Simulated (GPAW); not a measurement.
## Bands by layer and vacuum level of monolayer T-MgI2

Aim: the bands that angle-resolved photoemission would see on monolayer T-MgI2, and the vacuum level. Spin–orbit coupling is left out of the bands unless a step names it.

Method: DFT, PBEsol, PAW datasets of GPAW, plane waves, scalar-relativistic, in GPAW 26.7.0.

## (1) The structure

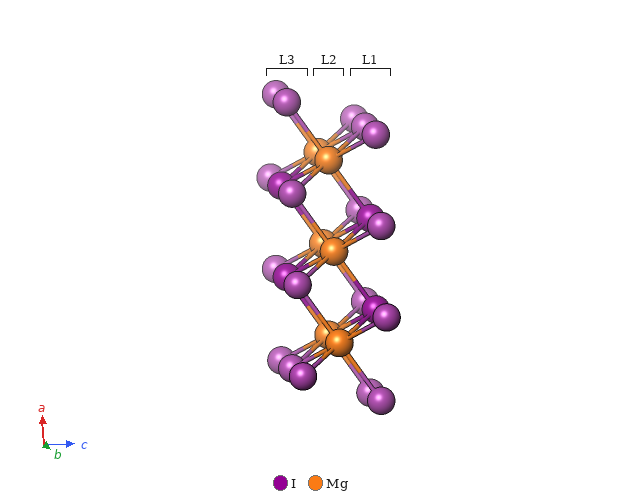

Start, viewed from the side, with the c axis across the page; iodine purple, magnesium orange. 2×1×1 cells are drawn. Some periodic images of atoms are drawn too.

The cell holds 3 atoms: 2 I and 1 Mg. Its edges and angles: a = 4.140 Å, b = 4.140 Å, c = 18.440 Å, α = 90.0°, β = 90.0°, γ = 120.0°. It derives from MgI2. How the cell was made: sheets cut from a layered crystal; 1 sheet. Regions: L1, 1 atom (1 I); L2, 1 atom (1 Mg); L3, 1 atom (1 I). Vacuum lies along c.

Coordinates:

```xyz
3
Lattice="4.1400 0.0000 0.0000 -2.0700 3.5853 0.0000 0.0000 0.0000 18.4400" Properties=species:S:1:pos:R:3
I     0.0000    2.3902   10.9400
Mg    0.0000    0.0000    9.2200
I     2.0700    1.1951    7.5000
```

## (2) Relaxing the atoms

The cut or typed positions aren't at rest, and spectra shift with geometry, so the relaxation comes first.

run.py reads:

```python
import json
import numpy as np
from ase import Atoms
from ase.parallel import paropen
from gpaw import GPAW, PW, FermiDirac, Mixer, MixerDif, setup_paths
from ase.constraints import FixAtoms
from ase.optimize import BFGS
from ase.filters import FrechetCellFilter

setup_paths.insert(0, '.')
atoms = Atoms(['I', 'Mg', 'I'],
              cell=[[4.14, 0.0, 0.0], [-2.07, 3.585345, 0.0], [0.0, 0.0, 18.44]],
              scaled_positions=[[0.333333, 0.666667, 0.593275], [0.0, 0.0, 0.5], [0.666667, 0.333333, 0.406725]],
              pbc=(True, True, True))
params = dict(mode=PW(420),
              xc='PBEsol',
              kpts={'size': (6, 6, 1), 'gamma': True},
              occupations=FermiDirac(0.02),
              nbands=-8,
              maxiter=200,
              txt='gs.txt',
              mixer=Mixer(0.05, 8, 80))
atoms.calc = calc = GPAW(**params)
opt = BFGS(FrechetCellFilter(atoms, mask=[1, 1, 0, 0, 0, 1]), trajectory='relax.traj', logfile='relax.log')
done = opt.run(fmax=0.03, steps=45)
atoms.get_potential_energy()
ef = calc.get_fermi_level()
nk, ns = len(calc.get_ibz_k_points()), calc.get_number_of_spins()
out = dict(free=atoms.get_potential_energy(force_consistent=True), ef=ef, nel=calc.get_number_of_electrons(), cell=atoms.cell[:], frac=atoms.get_scaled_positions(wrap=False),
           eig=[[calc.get_eigenvalues(k, s) for k in range(nk)] for s in range(ns)], forces=atoms.get_forces(apply_constraint=False), done=bool(done))
out['v'] = calc.get_electrostatic_potential().mean(axis=(0, 1))
with paropen('out.json', 'w') as f:
    json.dump(out, f, default=lambda a: a.tolist())
```

The run is started by

```
> gpaw-setup -f PBEsol I > setup.log
> gpaw-setup -f PBEsol Mg > setup.log
> OMP_NUM_THREADS=1 mpirun -n 4 gpaw python run.py > run.log
```

Numbers of over 12 decimals in the logs are rounded to 6 here.

The program printed:

```text
__  _  _
 | _ |_)|_||  |
 |__||  | ||/\| - 26.7.0

units:  Angstrom and eV
cores:  4
OpenMP: True

Versions:

Paths:

Git-hashes:

OMP_NUM_THREADS: 1

Environment variables:
  GPAW_CPUPY:          False
  GPAW_DEBUG:          False
  GPAW_MPI_BACKEND:    cgpaw
  GPAW_MPI_OPTIONS:    None
  GPAW_NO_C_EXTENSION: False
  GPAW_NO_GPU_MPI:     False
  GPAW_TRACE:          False
  GPAW_USE_GPUS:       False

Input parameters:
  mode=PW(ecut=420.0),
  kpts=MonkhorstPack(size=(6, 6, 1), gamma=True),
  maxiter=200,
  mixer=Pulay(name='pulay', nmaxold=8, beta=0.05, weight=80, sigma=0.015, g_ss=None),
  nbands=-8,
  occupations=Occupations(name='fermi-dirac', width=0.02, fixmagmom=False),
  xc=XC(name='PBEsol')

Diagonalizing LCAO Hamiltonian
Converting LCAO to pw mode

         I

       Mg

             I

Atoms  # Å, Bohr magnetons
|   | symbol |         x |        y |         z |    initial magnetic moments |
|---|--------|-----------|----------|-----------|-----------------------------|
| 0 |      I | -0.000002 | 2.390231 | 10.939991 | ( 0.0000,  0.0000,  0.0000) |
| 1 |     Mg |  0.000000 | 0.000000 |  9.220000 | ( 0.0000,  0.0000,  0.0000) |
| 2 |      I |  2.070002 | 1.195114 |  7.500009 | ( 0.0000,  0.0000,  0.0000) |

Unit cell  # Å
| periodic |         x |        y |         z |   lengths |     angles |
|----------|-----------|----------|-----------|-----------|------------|
|      yes |  4.140000 | 0.000000 |  0.000000 |  4.140000 |  90.000000 |
|      yes | -2.070000 | 3.585345 |  0.000000 |  4.140000 |  90.000000 |
|      yes |  0.000000 | 0.000000 | 18.440000 | 18.440000 | 120.000001 |

Number of symmetries: 2
Symmetry operations  # r_c * U_cc + t_c -> r_c
|   | kind |            matrix            |
|---|------|------------------------------|
| 0 |  E   |  1, 0, 0,  0, 1, 0,  0, 0, 1 |
| 1 |  i   | -1, 0, 0,  0,-1, 0,  0, 0,-1 |

BZ-sampling:
  Number of BZ points: 36
  Number of IBZ points: 20

  Monkhorst-Pack size: [6, 6, 1]
  Monkhorst-Pack shift: [0.083333, 0.083333, 0.0]

K-points  # in reciprocal-cell coordinates
|     |                                coordinates |     weight |
|-----|--------------------------------------------|------------|
|   0 | (  0.00000000,   0.00000000,   0.00000000) | 0.02777778 |
|   1 | (  0.00000000,   0.16666667,   0.00000000) | 0.05555556 |
|   2 | (  0.00000000,   0.33333333,   0.00000000) | 0.05555556 |
|   3 | (  0.00000000,   0.50000000,   0.00000000) | 0.02777778 |
|   4 | (  0.16666667,  -0.33333333,   0.00000000) | 0.05555556 |
|   5 | (  0.16666667,  -0.16666667,   0.00000000) | 0.05555556 |
|   6 | (  0.16666667,   0.00000000,   0.00000000) | 0.05555556 |
|   7 | (  0.16666667,   0.16666667,   0.00000000) | 0.05555556 |
|   8 | (  0.16666667,   0.33333333,   0.00000000) | 0.05555556 |
|   9 | (  0.16666667,   0.50000000,   0.00000000) | 0.05555556 |
| ... |                                            |            |
|  19 | (  0.50000000,   0.50000000,   0.00000000) | 0.02777778 |

Plane wave coefficients: 5378
Cutoff: 420.0 eV

Spin-components: 1 (collinear spins)
Bands:           20
Projectors:      15
Spin-degeneracy: 2
Datatype:        complex128

  Storage: CPU
  Wave functions: 33_721_600 bytes (8_430_400 per core)
  Projectors: 37_093_760 bytes (9_273_440 per core)

Parallelization:
  kpt:    4
  domain: 1
  band:   1

Density:
  Valence electrons: 24.0
  Components: 1
  Grid points: [20 20 90]
  Charge: 0.0  # |e|

Potential:
  Grid points: [20 20 90]

species:
  I:
    name:    Iodine
    Z:       53.0
    valence: 7
    core:    46
    charge:  0.0  # [|e|]
    compensation charges:
      type: gauss
      rc: 0.37  # [Å]
      lmax: 2
    cutoffs:
      filter: 2.06  # [Å]
      core: 2.90  # [Å]
    projectors
    | kind |    occ | energy [eV] | rcut [Å] |
    |------|--------|-------------|----------|
    |   5s |  2.000 |     -17.423 |    1.164 |
    |   5p |  5.000 |      -7.100 |    1.164 |
    |    s |        |       9.788 |    1.164 |
    |    p |        |      20.112 |    1.164 |
    |    d |        |       0.000 |    1.164 |

    Using partial waves for I as LCAO basis

  Mg:
    name:    Magnesium
    Z:       12.0
    valence: 10
    core:    2
    charge:  0.0  # [|e|]
    compensation charges:
      type: gauss
      rc: 0.33  # [Å]
      lmax: 2
    cutoffs:
      filter: 1.86  # [Å]
      core: 0.54  # [Å]
    projectors
    | kind |    occ | energy [eV] | rcut [Å] |
    |------|--------|-------------|----------|
    |   2s |  2.000 |     -79.588 |    1.090 |
    |   3s |  2.000 |      -4.679 |    1.090 |
    |   2p |  6.000 |     -46.550 |    1.085 |
    |   3p |  0.000 |      -1.306 |    1.085 |
    |    d |        |       0.000 |    1.037 |

    Using partial waves for Mg as LCAO basis

Reference energy: -392357.685898  # eV

eigensolver:
  PPCG
  Converge bands: occupied
  niter=2

density mixing:
  Pulay-Mixer
  Linear mixing parameters: 0.05
  Old densities: 8
  Fourier metric: weight=80, sigma=0.015

occupation numbers:
  Fermi-Dirac:
    width: 0.0200  # eV

poisson solver:
  ecut: 3360.0  # eV

xc functional:
  name: PBEsol with 2 nearest neighbor stencil

Initialization done in: 0.865 s

convergence criteria:
- Maximum [total energy] change in last 3 cyles: 0.0005 eV / valence electron
- Maximum integral of absolute [dens]ity change: 0.0001 electrons / valence electron
- Maximum integral of absolute [eigenst]ate change: 4e-08 eV^2 / valence electron
maximum number of iterations: 200

SCF iterations
|iter     |     time |      energy | eigst |  dens |
|---------|----------|-------------|-------|-------|
|iter:   1|       0s |   -8.537688 | -0.43 |       |
|iter:   2|       1s |   -8.519112 | -1.92 | -1.38 |
|iter:   3|       1s |   -8.431010 | -2.02 | -1.41 |
|iter:   4|       2s |   -8.427436 | -2.65 | -1.66 |
|iter:   5|       3s |   -8.425937c| -2.83 | -1.79 |
|iter:   6|       4s |   -8.425829c| -3.41 | -2.13 |
|iter:   7|       4s |   -8.425375c| -3.87 | -2.66 |
|iter:   8|       5s |   -8.425387c| -4.40 | -3.18 |
|iter:   9|       6s |   -8.425376c| -4.90 | -3.50 |
|iter:  10|       6s |   -8.425376c| -5.33 | -3.95 |
|iter:  11|       7s |   -8.425375c| -5.72 | -4.15c|
|iter:  12|       8s |   -8.425375c| -6.10 | -5.00c|
|iter:  13|       9s |   -8.425375c| -6.45 | -5.07c|
|iter:  14|       9s |   -8.425375c| -6.85 | -5.54c|
|iter:  15|      10s |   -8.425375c| -7.28 | -5.82c|
|iter:  16|      11s |   -8.425375c| -7.62c| -5.95c|

Converged in 16 steps
SCF loop duration: 11.504 s (0.719 s/step)
Energy contributions relative to reference atoms: (reference = -392357.685898)

[...]
External:          0.000000
  Xc:               -9.673465
  Entropy:          -0.000000
  Spinorbit:         0.000000
  ----------------------------
  Free energy:      -8.437214
  Extrapolated:     -8.437214

dipole moment: (-2.941691, -5.095159, 0.000162)  # |e|*Ang

Fermi level: -2.601
Eigenvalues  # (at kpt = [0.000, 0.000, 0.000])
| band index |      eig [eV] | occ [0-2] |
|------------|---------------|-----------|
[...]
|        ... |               |           |
[...]
Gap: 3.609 eV
Transition (v -> c):
  (s=0, k=0, n=11, [0.00, 0.00, 0.00]) -> (s=0, k=16, n=12, [0.50, 0.00, 0.00])
Direct/indirect transitions are different
Direct gap: 4.099 eV
Transition at: (s=0, k=0, n=11, [0.00, 0.00, 0.00])

Stress tensor  # eV/Ang^3
|         x |         y |         z |
|-----------|-----------|-----------|
[...]
Stress computation time: 0.864  # s

Forces  # eV/Ang
|        x |        y |        z |
|----------|----------|----------|
|  0.00000 | -0.00001 | -0.00534 |  # I    0
|  0.00000 |  0.00000 |  0.00000 |  # Mg   1
| -0.00000 |  0.00001 |  0.00534 |  # I    2

Force computation time: 0.077  # s
Interpolating wave functions to new cell

         I

       Mg

             I

Atoms  # Å, Bohr magnetons
|   | symbol |         x |        y |         z |    initial magnetic moments |
|---|--------|-----------|----------|-----------|-----------------------------|
| 0 |      I | -0.000005 | 2.367367 | 10.903208 | ( 0.0000,  0.0000,  0.0000) |
| 1 |     Mg | -0.000000 | 0.000000 |  9.220000 | ( 0.0000,  0.0000,  0.0000) |
| 2 |      I |  2.050202 | 1.183678 |  7.536792 | ( 0.0000,  0.0000,  0.0000) |

Unit cell  # Å
| periodic |         x |         y |         z |   lengths |     angles |
|----------|-----------|-----------|-----------|-----------|------------|
|      yes |  4.100402 | -0.000005 |  0.000000 |  4.100402 |  90.000000 |
|      yes | -2.050205 |  3.551050 |  0.000000 |  4.100402 |  90.000000 |
|      yes |  0.000000 |  0.000000 | 18.440000 | 18.440000 | 120.000138 |

Number of symmetries: 2
Symmetry operations  # r_c * U_cc + t_c -> r_c
|   | kind |            matrix            |
|---|------|------------------------------|
| 0 |  E   |  1, 0, 0,  0, 1, 0,  0, 0, 1 |
| 1 |  i   | -1, 0, 0,  0,-1, 0,  0, 0,-1 |

BZ-sampling:
  Number of BZ points: 36
  Number of IBZ points: 20

  Monkhorst-Pack size: [6, 6, 1]
  Monkhorst-Pack shift: [0.083333, 0.083333, 0.0]

K-points  # in reciprocal-cell coordinates
|     |                                coordinates |     weight |
|-----|--------------------------------------------|------------|
[...]
|   3 | (  0.00000000,   0.50000000,   0.00000000) | 0.02777778 |
|   4 | (  0.16666667,  -0.33333333,   0.00000000) | 0.05555556 |
|   5 | (  0.16666667,  -0.16666667,   0.00000000) | 0.05555556 |
|   6 | (  0.16666667,   0.00000000,   0.00000000) | 0.05555556 |
|   7 | (  0.16666667,   0.16666667,   0.00000000) | 0.05555556 |
|   8 | (  0.16666667,   0.33333333,   0.00000000) | 0.05555556 |
|   9 | (  0.16666667,   0.50000000,   0.00000000) | 0.05555556 |
| ... |                                            |            |
|  19 | (  0.50000000,   0.50000000,   0.00000000) | 0.02777778 |

Plane wave coefficients: 5272
Cutoff: 420.0 eV

Spin-components: 1 (collinear spins)
Bands:           20
Projectors:      15
Spin-degeneracy: 2
Datatype:        complex128

  Storage: CPU
  Wave functions: 33_184_000 bytes (8_296_000 per core)
  Projectors: 36_502_400 bytes (9_125_600 per core)

Parallelization:
  kpt:    4
  domain: 1
  band:   1

Density:
  Valence electrons: 24.0
  Components: 1
  Grid points: [20 20 90]
  Charge: 0.0  # |e|

Potential:
  Grid points: [20 20 90]

species:
  I:
    name:    Iodine
    Z:       53.0
    valence: 7
    core:    46
    charge:  0.0  # [|e|]
    compensation charges:
      type: gauss
      rc: 0.37  # [Å]
      lmax: 2
    cutoffs:
      filter: 2.06  # [Å]
      core: 2.90  # [Å]
    projectors
    | kind |    occ | energy [eV] | rcut [Å] |
    |------|--------|-------------|----------|
    |   5s |  2.000 |     -17.423 |    1.164 |
    |   5p |  5.000 |      -7.100 |    1.164 |
    |    s |        |       9.788 |    1.164 |
    |    p |        |      20.112 |    1.164 |
    |    d |        |       0.000 |    1.164 |

    Using partial waves for I as LCAO basis

  Mg:
    name:    Magnesium
    Z:       12.0
    valence: 10
    core:    2
    charge:  0.0  # [|e|]
    compensation charges:
      type: gauss
      rc: 0.33  # [Å]
      lmax: 2
    cutoffs:
      filter: 1.86  # [Å]
      core: 0.54  # [Å]
    projectors
    | kind |    occ | energy [eV] | rcut [Å] |
    |------|--------|-------------|----------|
    |   2s |  2.000 |     -79.588 |    1.090 |
    |   3s |  2.000 |      -4.679 |    1.090 |
    |   2p |  6.000 |     -46.550 |    1.085 |
    |   3p |  0.000 |      -1.306 |    1.085 |
    |    d |        |       0.000 |    1.037 |

    Using partial waves for Mg as LCAO basis

Reference energy: -392357.685898  # eV

eigensolver:
  PPCG
  Converge bands: occupied
  niter=2

density mixing:
  Pulay-Mixer
  Linear mixing parameters: 0.05
  Old densities: 8
  Fourier metric: weight=80, sigma=0.015

occupation numbers:
  Fermi-Dirac:
    width: 0.0200  # eV

poisson solver:
  ecut: 3360.0  # eV

xc functional:
  name: PBEsol with 2 nearest neighbor stencil

Initialization done in: 0.406 s

convergence criteria:
- Maximum [total energy] change in last 3 cyles: 0.0005 eV / valence electron
- Maximum integral of absolute [dens]ity change: 0.0001 electrons / valence electron
- Maximum integral of absolute [eigenst]ate change: 4e-08 eV^2 / valence electron
maximum number of iterations: 200

SCF iterations
|iter     |     time |      energy | eigst |  dens |
|---------|----------|-------------|-------|-------|
|iter:   1|      31s |   -8.440372 | -2.46 |       |
|iter:   2|      31s |   -8.439498 | -4.55 | -2.38 |
|iter:   3|      32s |   -8.437548c| -3.92 | -2.46 |
|iter:   4|      33s |   -8.437543c| -5.75 | -3.16 |
|iter:   5|      34s |   -8.437550c| -5.97 | -3.27 |
|iter:   6|      34s |   -8.437552c| -6.71 | -3.99 |
|iter:   7|      35s |   -8.437553c| -7.14 | -4.08c|
|iter:   8|      36s |   -8.437553c| -7.51c| -4.83c|

Converged in 8 steps
SCF loop duration: 5.649 s (0.706 s/step)
Energy contributions relative to reference atoms: (reference = -392357.685898)

Energy contributions:
  Kinetic:          12.506547
  Coulomb:         -11.226623
  Zero:             -0.078672
  External:          0.000000
  Xc:               -9.638805
  Entropy:          -0.000000
  Spinorbit:         0.000000
  ----------------------------
  Free energy:      -8.437553
  Extrapolated:     -8.437553

dipole moment: (-2.943380, -5.098084, 0.000160)  # |e|*Ang

Fermi level: -1.170
Eigenvalues  # (at kpt = [0.000, 0.000, 0.000])
| band index |      eig [eV] | occ [0-2] |
|------------|---------------|-----------|
[...]
|        ... |               |           |
[...]
|         15 |         3.061 |     0.000 |
|         16 |         3.765 |     0.000 |
|         17 |         3.765 |     0.000 |
|         18 |         3.912 |     0.000 |
|         19 |         5.090 |     0.000 |

Gap: 3.607 eV
Transition (v -> c):
  (s=0, k=0, n=11, [0.00, 0.00, 0.00]) -> (s=0, k=16, n=12, [0.50, 0.00, 0.00])
Direct/indirect transitions are different
Direct gap: 4.091 eV
Transition at: (s=0, k=0, n=11, [0.00, 0.00, 0.00])

Stress tensor  # eV/Ang^3
|         x |         y |         z |
|-----------|-----------|-----------|
| -0.000229 |  0.000000 | -0.000000 |
|  0.000000 | -0.000229 |  0.000000 |
| -0.000000 |  0.000000 |  0.000975 |

Stress computation time: 0.873  # s

Forces  # eV/Ang
|        x |        y |        z |
|----------|----------|----------|
|  0.00000 | -0.00002 | -0.01716 |  # I    0
|  0.00000 |  0.00000 |  0.00000 |  # Mg   1
| -0.00000 |  0.00002 |  0.01716 |  # I    2

Force computation time: 0.081  # s
```

The job ended after 40 s (4 MPI ranks of Arm Neoverse V1, shared host; 2.7 min of CPU time).

The steps of the relaxation:

```csv
step,energy less that of the first step (eV),largest force (eV/Å),volume (Å³)
1,0.0000,0.2588,273.71
2,-0.0027,0.2364,273.16
3,-0.0118,0.0053,268.19
4,-0.0122,0.0172,268.50
```

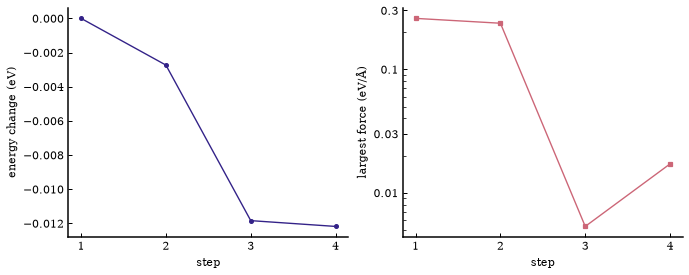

Energy and largest force along the relaxation.

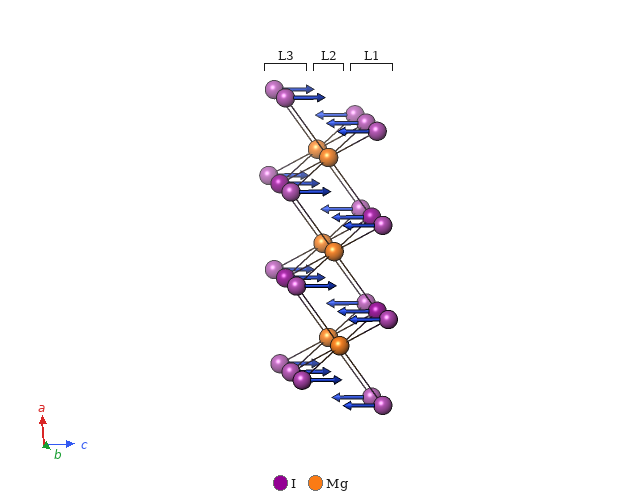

Displacements in the relaxation, exaggerated, measured against the changing cell; the longest in the cell stands for 0.04 Å. 2×1×1 cells are drawn. Some periodic images of atoms are drawn too.

```csv
cell as run,before,after,change
a (Å),4.140,4.100,-1.0 %
b (Å),4.140,4.100,-1.0 %
```

The atoms that moved most (Å, along periodic axes as changes of fractional coordinates times the final cell, across vacuum about the mean position):

```csv
atom,dx,dy,dz,length
I3,0.000,0.000,0.037,0.037
I1,0.000,0.000,-0.037,0.037
```

Final coordinates:

```xyz
3
Lattice="4.1004 0.0000 0.0000 -2.0502 3.5511 0.0000 0.0000 0.0000 18.4400" Properties=species:S:1:pos:R:3
I     0.0000    2.3674   10.9032
Mg    0.0000    0.0000    9.2200
I     2.0502    1.1837    7.5368
```

This step gave:

| Property | Result |
| --- | --- |
| free energy | -8.438 eV |
| Fermi energy | -1.170 eV |
| gap on the k-mesh | 3.607 eV |
| ionisation potential, upper face | 6.330 eV |
| upper vacuum level less the lowest empty level (Kohn–Sham affinity) | 2.723 eV |
| ionisation potential, lower face | 6.330 eV |

The relaxation ends with a reported largest force of 0.017 eV/Å.

[end of part 1 of 2]

[Logs are printed without paths, hosts, clocks, repeated set-up lines and the standing remarks that a program may print on its own settings, such as how far it seeks lower states.]

[Hosts, paths, dates, database ids (printed as entryN), source tags and the programs' standing remarks are cut or masked in the printed files.]

[Maps of the electrostatic potential energy from the unnamed code leave out the sawtooth potential of an applied field or a dipole correction, so their vacuum need not be flat; work functions include it.]
